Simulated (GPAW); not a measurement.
# Optical response of TiS2, part 2 of 2

Aim: the dielectric function of TiS2, and the optical constants that follow from it. The cell comes from an older database entry, whose edges can differ from later determinations, mostly by under a per cent.

GPAW 26.7.0; DFT, PBE, plane-wave PAW (GPAW data sets), scalar-relativistic, RPA, optical limit.

So far. Step 2 (Ground state): There are states at the Fermi level within the smearing, so the occupations stay smeared and the carriers get a Drude term.

The database entry behind the starting cell is an old determination (1949), so it need not match the best structure at ambient conditions.

### Step 4. Dielectric function, RPA (continued)

Values under 1 per cm are given as 1; sum at mesh points, not converged in k. Absorption coefficient against photon energy:

| photon energy (eV) | E ∥ x (1/cm) | E ∥ z (1/cm) |
| --- | --- | --- |
| 1.99 | 5.2e5 | 1.5e5 |
| 3.98 | 7.6e5 | 3.2e5 |
| 6.02 | 1.1e6 | 5.6e5 |
| 8.03 | 6.7e5 | 5.9e5 |
| 10.03 | 1.4e6 | 1.7e6 |
| 12.02 | 1.4e6 | 1.4e6 |
| 14.04 | 1.5e6 | 1.5e6 |
| 16.03 | 1.3e6 | 1.5e6 |
| 18.05 | 1.2e6 | 1.1e6 |
| 20.06 | 1.1e6 | 1.3e6 |

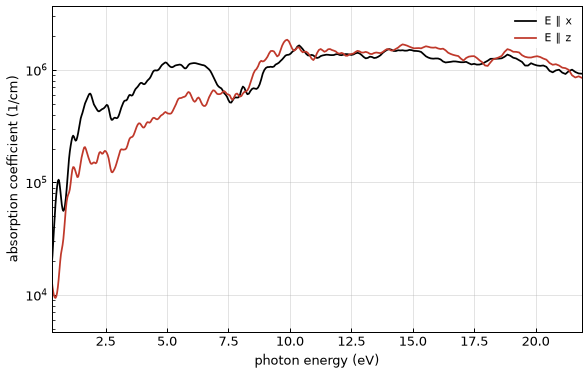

Absorption coefficient against photon energy.

The Im ε, E ∥ x has structure finer than the step of the table below, so its rows give means over 2 eV, whole bins alone (the curve runs from 0.305 to 21.9 eV). Peaks (eV: height): without local fields 0.5: 18.1, 1.1: 21.5, 1.6: 25.1, 4.4: 11.2, 10.1: 5.28; with local fields 0.5: 17.4, 1.1: 20.3, 1.6: 23.9, 4.4: 10.3.

Sum at mesh points, not converged in k. Table of Im ε, E ∥ x by photon energy; means over each step:

| photon energy (eV) | without local fields | with local fields |
| --- | --- | --- |
| 2 | 14.2 | 13.7 |
| 4 | 9.74 | 9.05 |
| 6 | 4.36 | 4.41 |
| 8 | 2.28 | 2.13 |
| 10 | 4.47 | 3.49 |
| 12 | 3.38 | 2.15 |
| 14 | 1.96 | 1.67 |
| 16 | 0.812 | 0.997 |
| 18 | 0.431 | 0.886 |
| 20 | 0.209 | 0.594 |

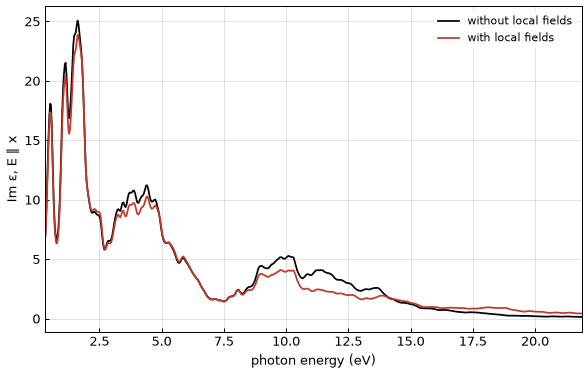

Im ε, E ∥ x, plotted against photon energy.

The loss function −Im 1/ε at q → 0 has structure finer than the step of the table below, so its rows give means over 1 eV, whole bins alone (the curve runs from 0.305 to 21.9 eV). Peaks (eV: height): E ∥ x 7.3: 0.653; E ∥ z 17.9: 1.29, 21.5: 2.80.

Sum at mesh points, not converged in k. Table of loss function −Im 1/ε at q → 0 by energy loss; means over each step:

| energy loss (eV) | E ∥ x | E ∥ z |
| --- | --- | --- |
| 1 | 0.0247 | 0.0465 |
| 2 | 0.0751 | 0.112 |
| 3 | 0.102 | 0.0900 |
| 4 | 0.0965 | 0.112 |
| 5 | 0.127 | 0.129 |
| 6 | 0.191 | 0.178 |
| 7 | 0.479 | 0.174 |
| 8 | 0.373 | 0.142 |
| 9 | 0.241 | 0.150 |
| 10 | 0.249 | 0.217 |
| 11 | 0.390 | 0.328 |
| 12 | 0.452 | 0.400 |
| 13 | 0.553 | 0.455 |
| 14 | 0.548 | 0.480 |
| 15 | 0.678 | 0.547 |
| 16 | 1.01 | 0.699 |
| 17 | 1.13 | 1.00 |
| 18 | 1.11 | 1.12 |
| 19 | 1.27 | 1.03 |
| 20 | 1.70 | 1.46 |
| 21 | 1.96 | 2.18 |

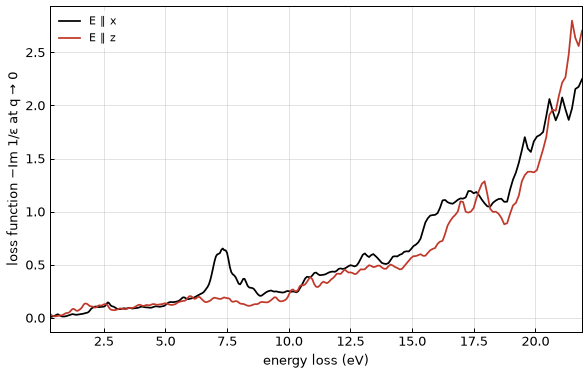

Loss function −Im 1/ε at q → 0 against energy loss.

The reflectivity at normal incidence has structure finer than the step of the table below, so its rows give means over 2 eV, whole bins alone (the curve runs from 0.305 to 21.9 eV). Peaks (eV: height): E ∥ x 0.5: 49.6, 1.8: 55.2, 5.0: 45.8, 6.5: 43.3, 10.4: 34.7, 15.3: 29.6, 19.0: 22.3; E ∥ z 1.1: 30.7, 1.6: 27.8, 9.2: 30.2, 10.0: 38.3, 10.4: 32.5, 11.6: 27.8, 16.3: 29.2.

Sum at mesh points, not converged in k. The reflectivity at normal incidence by photon energy; means over each step:

| photon energy (eV) | E ∥ x (%) | E ∥ z (%) |
| --- | --- | --- |
| 2 | 42.2 | 21.2 |
| 4 | 37.2 | 19.0 |
| 6 | 40.9 | 18.1 |
| 8 | 14.3 | 19.0 |
| 10 | 26.1 | 29.8 |
| 12 | 24.7 | 24.4 |
| 14 | 23.7 | 23.1 |
| 16 | 23.2 | 26.2 |
| 18 | 17.1 | 18.2 |
| 20 | 19.1 | 23.5 |

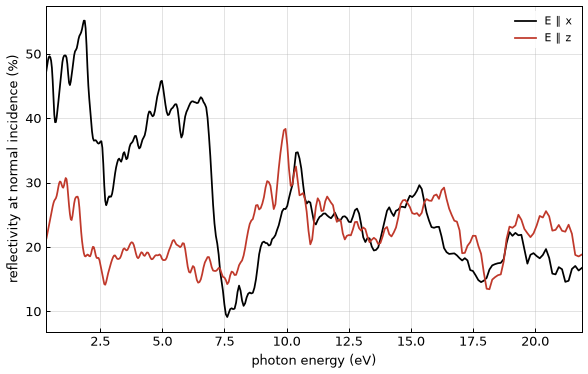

Reflectivity at normal incidence, plotted against photon energy.

Optical constants at common wavelengths, from n + ik = √ε:

| wavelength (nm) | n x | k x | R (%) x | 1/α x | n z | k z | R (%) z | 1/α z |
| --- | --- | --- | --- | --- | --- | --- | --- | --- |
| 1064 | 4.54 | 2.178 | 48.8 | 39 nm | 2.92 | 1.134 | 29.9 | 75 nm |
| 800 | 4.33 | 2.611 | 50.8 | 24 nm | 2.70 | 1.127 | 27.8 | 56 nm |
| 633 | 2.29 | 2.764 | 50.4 | 18 nm | 2.22 | 0.742 | 18.7 | 68 nm |
| 450 | 2.29 | 1.290 | 26.6 | 28 nm | 2.14 | 0.442 | 14.8 | 81 nm |
| 365 | 2.72 | 1.621 | 33.9 | 18 nm | 2.37 | 0.628 | 19.3 | 46 nm |
| 308 | 2.40 | 1.840 | 35.8 | 13 nm | 2.17 | 0.753 | 18.3 | 33 nm |
| 193 | 0.98 | 1.698 | 42.4 | 9.0 nm | 1.81 | 0.764 | 14.6 | 20 nm |

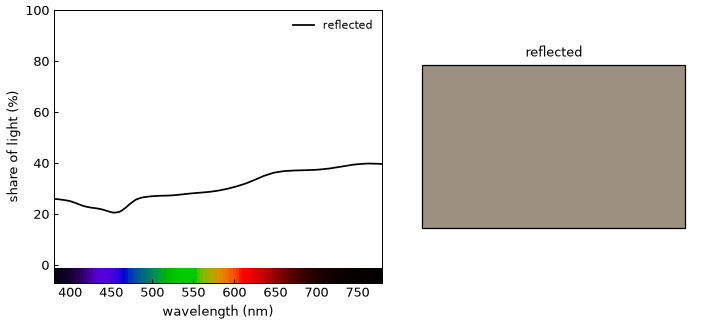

Light reflected across the visible range, with the colour that it makes of daylight (sRGB).

A polished face would reflect 29 % of daylight and look faintly yellow (CIE x = 0.342, y = 0.355 under D65).

### Step 5. What came out

What this shows: At this level (PBE, RPA) TiS2 is a metal. The mesh is too coarse to trust the carriers' weight, the reflectivity or the colour to better than tens of per cent. A polished face would reflect 29 % of daylight and look faintly yellow (CIE x = 0.342, y = 0.355 under D65). The carriers' damping of 0.1 eV is typed, not computed; it shapes the response at the lowest energies. The run has no spin polarisation; magnetic order or correlation, untested here, could change the spectrum. In this version of GPAW the matrix elements of the optical limit are incomplete, which can lower ε − 1 by up to a tenth where first-row anions or d states rule, and shift it by more in d metals. GPAW's carrier term has the form −ωp²/(ω + i·rate)², which damps like twice the rate and fails at low energy, so the curves leave the lowest energies out. The sum runs over mesh points 0.19 Å⁻¹ apart with no interpolation, so peaks are partly noise of the mesh, and the Drude plasma energy, a sum over the Fermi surface, isn't converged.

Wall times of the underlying runs (GPAW, PBE, TiS2, 3 atoms, cutoff 500 eV), all on 1 thread of Arm Neoverse V1, shared host:

| run | k-mesh | local-field cutoff | wall time |
| --- | --- | --- | --- |
| SCF | 8×8×4 | – | 19 s |
| states at fixed density | 11×11×6 | – | 2.1 min |
| dielectric function | 11×11×6 | 60 eV | 25 s |

Each time is that of one step. Some steps read the files of earlier runs, which need not all be listed here.

[Hosts, paths, dates, database ids (printed as entryN), source tags and the programs' standing remarks are cut or masked in the printed files.]
